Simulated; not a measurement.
## Magnetic state of GdAl2 from several starts

Wanted: the moments of GdAl2 and the energy of each order that was tried.

Calculated with an electronic-structure code; PBEsol with U = 6 eV on Gd f; plane-wave spin-polarised DFT, collinear, default PAW files, self-consistent single point.

In doubt: warnings of the run leave room for a lower electronic state (steps 3, 4), so energies may not be the lowest and differences between runs may mislead.

## Step 1: The starting structure

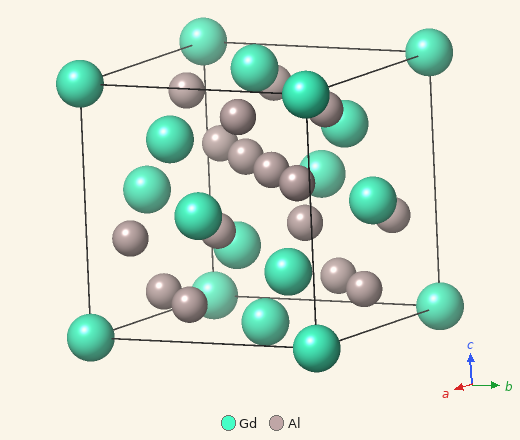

The cell as given, slightly off an axis (gadolinium teal, aluminium light grey). This picture shows the conventional cell, with its axes. Some periodic images of atoms are drawn too.

## Step 2: Run 1 (ferro ++)

The first start has every moment pointing the same way.

input.yaml

```yaml
crystal:
  lattice:
    - [0.0, 3.9421939115, 3.9421939115]
    - [3.9421939115, 0.0, 3.9421939115]
    - [3.9421939115, 3.9421939115, 0.0]
  atoms:
    - { symbol: Gd, position: [0.5, 0.5, 0.5], spin: 7.0 }
    - { symbol: Gd, position: [0.75, 0.75, 0.75], spin: 7.0 }
    - { symbol: Al, position: [0.125, 0.125, 0.125] }
    - { symbol: Al, position: [0.625, 0.125, 0.125] }
    - { symbol: Al, position: [0.125, 0.625, 0.125] }
    - { symbol: Al, position: [0.125, 0.125, 0.625] }
magnetization:
  spin_polarized: true
kpoints:
  mp_grid: { grid: [8, 8, 8] }
hamiltonian:
  xc: pbesol
  hubbard:
    sites: [{ species: Gd, l: f, u_eff: 6.0 }]
    projectors: ortho-atomic
scf:
  occupations: { method: fermi_dirac, width: 0.15 }
checkpoint:
  write: ground.run
  compress: false
  write_wavefunctions: false
  write_every: 100000
```

The run is started by

```bash
dft run input.yaml --threads 4 --pin off --max-ram 15360MiB --backend cpu --events-out ev --progress --plain --runs-dir out
```

Numbers of over 12 decimals in the logs are rounded to 6 here.

Log:

```text
band count auto-derived: 39 (N_el = 48.0; filled up to band 24; 38 by the electrons, moments and atoms)
Engine: dft, aarch64-unknown-linux-gnu
Pseudopotentials: kind: paw
Pseudopotential: Gd, paw, valence charge 18, recommended cutoff 420 eV (normal), Gd.paw
Pseudopotential: Al, paw, valence charge 3, recommended cutoff 420 eV (normal), Al.paw
Functional definition: PBEsol
  exchange = pbesol_x
  correlation = pbesol_c
Crystal: 6 atoms, lattice volume = 122.530 Å³
Basis set: ecut = 420 eV, 2421 PW (Γ)
Bands: 39, of which v1, the nominal top of the filled ones, is band 24 counted from 1 (23 counted from 0)
Symmetry: 48 space group operations
Space group: Fd-3m (ITA 227), of the structure as read, at distance tolerance 5.0e-5 Å
Magnetic group: BNS 227.128 (UNI 1630), of the structure as read, at distance tolerance 5.0e-5 Å
k-points: 29 of 512
Non-local potential: Gd, projectors of the file, l = 0: 3, l = 1: 2, l = 2: 2, l = 3: 3
Non-local potential: Al, projectors of the file, l = 0: 2, l = 1: 2, l = 2: 1
PAW form: soft (Blöchl's): semilocal exchange-correlation on the pseudo side does not see the compensation charge
PAW frozen core: Gd, regenerated for the run's functional, and the local potential with it (the file was generated under x = pbe(κ = 0.804, μ = 0.219515), c = pbe(β = 0.066725))
PAW frozen core: Al, regenerated for the run's functional, and the local potential with it (the file was generated under x = pbe(κ = 0.804, μ = 0.219515), c = pbe(β = 0.066725))
PAW one-centre angular grid: Gd, 590 points (default); XC on 64 Gauss nodes
PAW one-centre angular grid: Al, 110 points (default); XC on 64 Gauss nodes
Initial density: superposition of atomic densities (chi_scale 0.1, normalization cell)
Starting moments: Σ|m| = 14 μB on 2 of 6 sites
Initial wavefunctions: pseudopotential atomic-orbital guess
Functional: x = pbesol(κ = 0.804, μ = 0.123457), c = pbesol(β = 0.046)
SCF iter   1: F=—  HF=-20555.186431 eV  |F-HF|=—  |Δ(HF+E_count)|=         —  Δρ=4.35e-2 (↑1.02e-2 ↓4.35e-2)  dr2=2.61e0  dr2_m=5.89e-1  M=14.511 μB ∫|m|=14.623 μB  β_m=0.30  ethr=3.10e-3  ⟨swp⟩=7.7  Hψ=10171  notcnv=0
Mixer restart at iter 1: flushing history
preconditioner: auto → Kerker (q_TF=auto, 2.334 Å⁻¹)  [metal: Δε(μ)=0.015 eV  Ē_g=11.933 eV  σ=0.150 eV  W_gap=0.02  n_scr=26 (ndim 8)  ℏωp=22.3 eV  f_vac=0.000  D(μ)=3.04/eV (n_scr^D=14)]
spin=Collinear: Kerker preconditioning applied to the charge; magnetization (m = ρ↑ − ρ↓) channel mixes plain (no charge-response kernel on spin).
SCF iter   2: F=—  HF=-20556.058991 eV  |F-HF|=—  |Δ(HF+E_count)|=   8.73e-1  Δρ=3.34e-2 (↑1.03e-2 ↓3.34e-2)  dr2=1.32e0  dr2_m=4.23e-1  M=14.607 μB ∫|m|=14.742 μB  β_m=0.59  ethr=3.10e-3  ⟨swp⟩=3.0  Hψ=4281  notcnv=0
SCF iter   3: F=—  HF=-20557.244286 eV  |F-HF|=—  |Δ(HF+E_count)|=    1.19e0  Δρ=6.12e-3 (↑6.12e-3 ↓5.15e-3)  dr2=1.56e-1  dr2_m=1.31e-3  M=14.792 μB ∫|m|=14.989 μB  β_m=0.56  ethr=2.74e-3  ⟨swp⟩=3.9  Hψ=4910  notcnv=0  defer=2
SCF iter   4: F=—  HF=-20557.159612 eV  |F-HF|=—  |Δ(HF+E_count)|=   8.47e-2  Δρ=1.80e-3 (↑1.80e-3 ↓1.65e-3)  dr2=1.09e-2  dr2_m=1.51e-3  M=14.857 μB ∫|m|=15.071 μB  β_m=0.78  ethr=3.26e-4  ⟨swp⟩=3.4  Hψ=5505  notcnv=0  defer=1
SCF iter   5: F=—  HF=-20557.167832 eV  |F-HF|=—  |Δ(HF+E_count)|=   8.22e-3  Δρ=1.34e-3 (↑8.23e-4 ↓1.34e-3)  dr2=2.44e-3  dr2_m=9.84e-4  M=14.876 μB ∫|m|=15.099 μB  β_m=0.89  ethr=2.28e-5  ⟨swp⟩=2.0  Hψ=4387  notcnv=0
SCF iter   6: F=—  HF=-20557.170277 eV  |F-HF|=—  |Δ(HF+E_count)|=   2.44e-3  Δρ=1.33e-4 (↑1.25e-4 ↓1.33e-4)  dr2=7.36e-5  dr2_m=1.14e-6  M=14.891 μB ∫|m|=15.121 μB  β_m=0.90  ethr=5.09e-6  ⟨swp⟩=2.1  Hψ=3766  notcnv=0
SCF iter   7: F=—  HF=-20557.170254 eV  |F-HF|=—  |Δ(HF+E_count)|=   2.25e-5  Δρ=3.34e-5 (↑2.67e-5 ↓3.34e-5)  dr2=4.54e-6  dr2_m=3.98e-7  M=14.892 μB ∫|m|=15.123 μB  β_m=0.95  ethr=1.53e-7  ⟨swp⟩=2.0  Hψ=3476  notcnv=0
SCF iter   8: F=—  HF=-20557.170254 eV  |F-HF|=—  |Δ(HF+E_count)|=   5.32e-7  Δρ=8.71e-6 (↑3.37e-6 ↓8.71e-6)  dr2=7.52e-8  dr2_m=3.13e-8  M=14.893 μB ∫|m|=15.123 μB  β_m=0.96  ethr=9.46e-9  ⟨swp⟩=2.0  Hψ=3712  notcnv=0
SCF iter   9: F=-20557.170254 eV  HF=-20557.170254 eV  |F-HF|=4.18e-10  |Δ(HF+E_count)|=   9.02e-8  Δρ=8.32e-7 (↑7.61e-7 ↓8.32e-7)  dr2=1.54e-9  dr2_m=2.59e-10  M=14.893 μB ∫|m|=15.123 μB  ethr=1.57e-10  ⟨swp⟩=1.0  Hψ=6276  notcnv=0
SCF 1 converged in 9 iterations: F = -20557.170254 eV  dr2 = 1.54e-9
  greatest PAW one-centre occupation: 0.998 electrons in one spin orbital (limit 2), on the Gd atom at site 1 (counted from 0), in its partial waves of l = 0
SCF converged after 9 iterations
Magnetization: 14.8926 μB (31.4463 up, 16.5537 down)
Absolute magnetization: 15.1237 μB (∫|ρ↑−ρ↓|, with the PAW one-centre terms)
Spin contamination: 0.0778 ħ² per cell (⟨S²⟩ above its minimum at these occupations)
Per-site moments (μB) at R_I (Å): [(7.262478, 1.348336), (7.262478, 1.348336), (-0.019843, 1.149865), (-0.019843, 1.149865), (-0.019843, 1.149865), (-0.019843, 1.149865)]
Free energy (F): -20557.170254 eV
Harris-Foulkes:  -20557.170254 eV  (|F-HF|=4.18e-10)
Internal energy: -20556.955051 eV  (E = F + TS)
E sigma→0 (E₀):  -20557.062652 eV
Entropy (-TS):   -0.215203 eV (-35.867 meV/atom)
Fermi energy:    10.732714 eV
--- Per-component energies (eV) ---
  E_band       = -84.755610
  E_kinetic    = 906.245984
  E_local      = -5069.005683  (includes V_loc(G=0)·N_el)
  E_nonlocal   = 614.999174
  E_hartree    = 2175.585590
  E_xc         = -624.546246
  E_vxc        = -626.195363  (∫ρ·V_xc dr)
  E_hubbard    = 0.152841  (on-site DFT+U / exact-exchange correction)
  E_vhub       = -41.758369  (the Hubbard potential's part of the band-sum identity)
  E_paw        = -14508.131330  (= ΣΔE_a)
  E_vpaw       = -220.211690  (= ΣTr[D̂ρ^β])
  E_aug_tail   = -0.000010  (compensation charges beyond the density's cutoff)
  E_ewald      = -4053.654270
  E_core_change = 1.398898  (= ΣΔE_core)
  E_smearing   = -0.215203  (= −TS)
  E_closure    = -0.000000  (closes the sum)
  Σ components = -20557.170254   (vs F -20557.170254, Δ=0.00e0)
Occupation matrices written to <dir>
```

Elapsed: 5.5 s, on 4 threads of Arm Neoverse V2, shared host; peak memory 0.62 GiB; 18 s of CPU time.

Reading the cycles: dr2 is the Hartree energy of the density residual (eV), the measure of convergence; HF is the Harris–Foulkes estimate of the energy, which meets the free energy F at convergence.

Site moment by atom:

| atom | site moment (μB) |
| --- | --- |
| Gd1 | 7.26 |
| Gd2 | 7.26 |
| Al3 | -0.02 |
| Al4 | -0.02 |
| Al5 | -0.02 |
| Al6 | -0.02 |

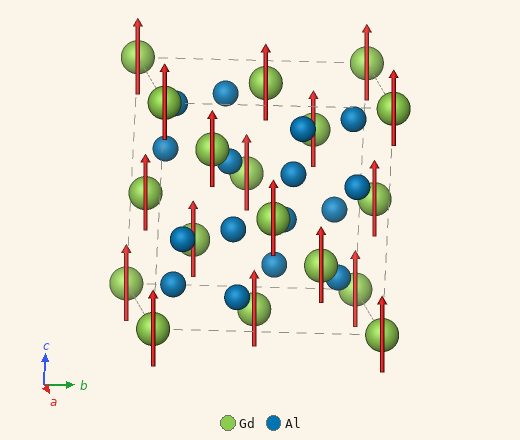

Site moment as arrows, the longest 7.26 μB. Up and down stand for the sign. Arrows give size and sign along the axis of quantisation, drawn up and down the page. Some periodic images of atoms are drawn too.

The run ends ferromagnetic, with moments up to 7.26 μB.

## Step 3: Run 2 (antiferro +−)

Now an order with opposed moments, at the same cutoff and smearing.

input.yaml: that of step 2 with these lines changed.

```diff
@@ -7,3 +7,3 @@
     - { symbol: Gd, position: [0.5, 0.5, 0.5], spin: 7.0 }
-    - { symbol: Gd, position: [0.75, 0.75, 0.75], spin: 7.0 }
+    - { symbol: Gd, position: [0.75, 0.75, 0.75], spin: -7.0 }
     - { symbol: Al, position: [0.125, 0.125, 0.125] }
```

Log:

```text
[...]
Crystal: 6 atoms, lattice volume = 122.530 Å³
Basis set: ecut = 420 eV, 2421 PW (Γ)
Bands: 39, of which v1, the nominal top of the filled ones, is band 24 counted from 1 (23 counted from 0)
Symmetry: 24 space group operations
[...]
k-points: 29 of 512 (time reversal used)
[...]
Starting moments: Σ|m| = 14 μB on 2 of 6 sites
Starting magnetic order: antiferromagnet; an inversion exchanges its spin sublattices: spin-degenerate at every k-point
[...]
SCF iter   1: F=—  HF=-20555.114931 eV  |F-HF|=—  |Δ(HF+E_count)|=         —  Δρ=3.21e-2 (↑3.21e-2 ↓3.21e-2)  dr2=2.71e0  dr2_m=6.13e-1  M=-0.000 μB ∫|m|=14.481 μB  β_m=0.30  ethr=3.10e-3  ⟨swp⟩=6.8  Hψ=10890  notcnv=0
[...]
SCF iter   9: F=-20557.123712 eV  HF=-20557.123712 eV  |F-HF|=7.68e-9  |Δ(HF+E_count)|=   7.30e-8  Δρ=3.11e-6 (↑2.38e-6 ↓3.11e-6)  dr2=1.21e-8  dr2_m=5.58e-9  M=0.000 μB ∫|m|=14.815 μB  ethr=2.08e-10  ⟨swp⟩=1.1  Hψ=6178  notcnv=0
SCF 1 converged in 9 iterations: F = -20557.123712 eV  dr2 = 1.21e-8
[...]
WARN: an SCF from ferromagnetic starting moments (-7.00, -7.00, 0.00, 0.00, 0.00, 0.00 Bohr magnetons, atom by atom) was not made, by what the run has read of turns of its moments that order reads lower: the deck asks for what bars it, or types moments that do (magnetization.spin_polarized, in the input reference, names some of the keys), or the run goes by scf.lower_state_search: light, the default, which as a rule tries one only behind a close that has lost an order of both signs, or on which an open d or half-filled 4f shell of a PAW file has lost a moment that was set nearer to Hund's than to what is left; [rest of the remark cut]
SCF converged after 9 iterations
Magnetization: 0.0000 μB (24.0000 up, 24.0000 down)
Absolute magnetization: 14.8165 μB (∫|ρ↑−ρ↓|, with the PAW one-centre terms)
[...]
Per-site moments (μB) at R_I (Å): [(7.181595, 1.348336), (-7.181590, 1.348336), (-1.0129738575973394e-7, 1.149865), (-1.0129738579757339e-7, 1.149865), (-1.0129738593741223e-7, 1.149865), (-1.0129738586059858e-7, 1.149865)]
Free energy (F): -20557.123712 eV
[...]
Internal energy: -20556.880632 eV  (E = F + TS)
E sigma→0 (E₀):  -20557.002172 eV
Entropy (-TS):   -0.243079 eV (-40.513 meV/atom)
Fermi energy:    10.711632 eV
[...]
Occupation matrices written to <dir>
```

Run time: 7.5 s. Hardware: 4 threads; peak memory 0.59 GiB; 28 s of CPU time.

Site moment by atom:

| atom | site moment (μB) |
| --- | --- |
| Gd1 | 7.18 |
| Gd2 | -7.18 |
| Al3 | 0.00 |
| Al4 | 0.00 |
| Al5 | 0.00 |
| Al6 | 0.00 |

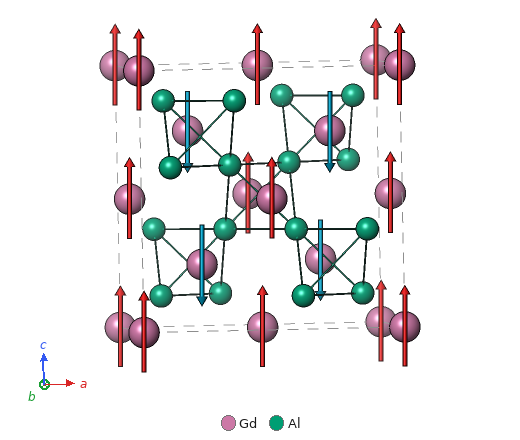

Site moment as arrows, the longest 7.18 μB. Up and down stand for the sign. Arrows give size and sign along the axis of quantisation, drawn up and down the page. The two directions have two colours. Some periodic images of atoms are drawn too.

The run ends antiferromagnetic, with moments up to 7.18 μB, 7.76 meV an atom above the first run in free energy.

## Step 4: Run 3 (antiferro q=(0,0,1/2) +−−+)

Wavevectors q are in fractions of the reciprocal vectors of the first cell as typed.

This order needs a doubled cell of 12 atoms.

input.yaml, the sections that differ from step 3:

```yaml
crystal:
  lattice:
    - [0.0, 3.9421939115, 3.9421939115]
    - [3.9421939115, 0.0, 3.9421939115]
    - [7.884387823, 7.884387823, 0.0]
  atoms:
    - { symbol: Gd, position: [0.5, 0.5, 0.25], spin: 7.0 }
    - { symbol: Gd, position: [0.5, 0.5, 0.75], spin: -7.0 }
    - { symbol: Gd, position: [0.75, 0.75, 0.375], spin: -7.0 }
    - { symbol: Gd, position: [0.75, 0.75, 0.875], spin: 7.0 }
    - { symbol: Al, position: [0.125, 0.125, 0.0625] }
    - { symbol: Al, position: [0.125, 0.125, 0.5625] }
    - { symbol: Al, position: [0.625, 0.125, 0.0625] }
    - { symbol: Al, position: [0.625, 0.125, 0.5625] }
    - { symbol: Al, position: [0.125, 0.625, 0.0625] }
    - { symbol: Al, position: [0.125, 0.625, 0.5625] }
    - { symbol: Al, position: [0.125, 0.125, 0.3125] }
    - { symbol: Al, position: [0.125, 0.125, 0.8125] }
kpoints:
  mp_grid: { grid: [8, 8, 4] }
# magnetization, hamiltonian, scf, checkpoint: as in step 3
```

Log:

```text
[...]
Crystal: 12 atoms, lattice volume = 245.061 Å³
Basis set: ecut = 420 eV, 4813 PW (Γ)
Bands: 78, of which v1, the nominal top of the filled ones, is band 48 counted from 1 (47 counted from 0)
Symmetry: 12 space group operations
[...]
k-points: 35 of 256
[...]
Free energy (F): -41114.221045 eV
[...]
Internal energy: -41113.747203 eV  (E = F + TS)
E sigma→0 (E₀):  -41113.984124 eV
Entropy (-TS):   -0.473842 eV (-39.487 meV/atom)
Fermi energy:    10.717536 eV
[...]
Occupation matrices written to <dir>
[key lines of the parts left out:]
SCF converged after 13 iterations (7 of them in the search for the orbital order of the open f shells)
Magnetization: -0.0000 μB (48.0000 up, 48.0000 down)
```

Wall time 54 s (4 threads); peak memory 1.6 GiB; 3.5 min of CPU time.

Site moment by atom:

| atom | site moment (μB) |
| --- | --- |
| Gd1 | 7.17 |
| Gd2 | -7.17 |
| Gd3 | -7.17 |
| Gd4 | 7.17 |
| Al5 | -0.01 |
| Al6 | 0.01 |
| Al7 | -0.01 |
| Al8 | 0.01 |
| Al9 | -0.01 |
| Al10 | 0.01 |
| Al11 | 0.00 |
| Al12 | 0.00 |

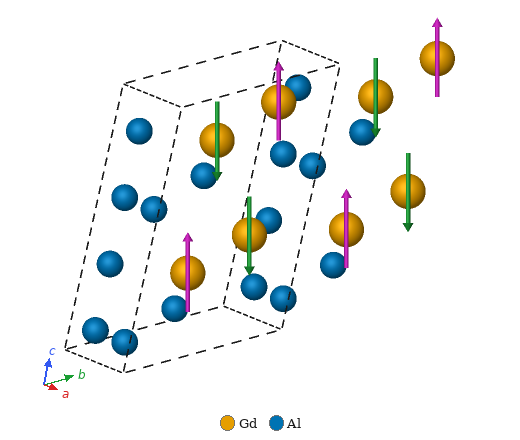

Site moment as arrows, the longest 7.17 μB. Up and down stand for the sign. Arrows give size and sign along the axis of quantisation, drawn up and down the page. The two directions have two colours. 1×2×1 cells are drawn.

The run ends antiferromagnetic, with moments up to 7.17 μB, 9.96 meV an atom above the first run in free energy.

(Part 1 of 2 ends here.)

[Logs and program files are shortened in this print: banners, set-up blocks, solver, clock and traceback lines can be left out without a mark of their own.]

[Logs are printed without paths, hosts, clocks, repeated set-up lines and the standing remarks that a program may print on its own settings, such as how far it seeks lower states.]

[Hosts, paths, dates, database ids (printed as entryN), source tags and the programs' standing remarks are cut or masked in the printed files.]

[Where a cell is said to come from a database of computed structures, the database is the Materials Project.]
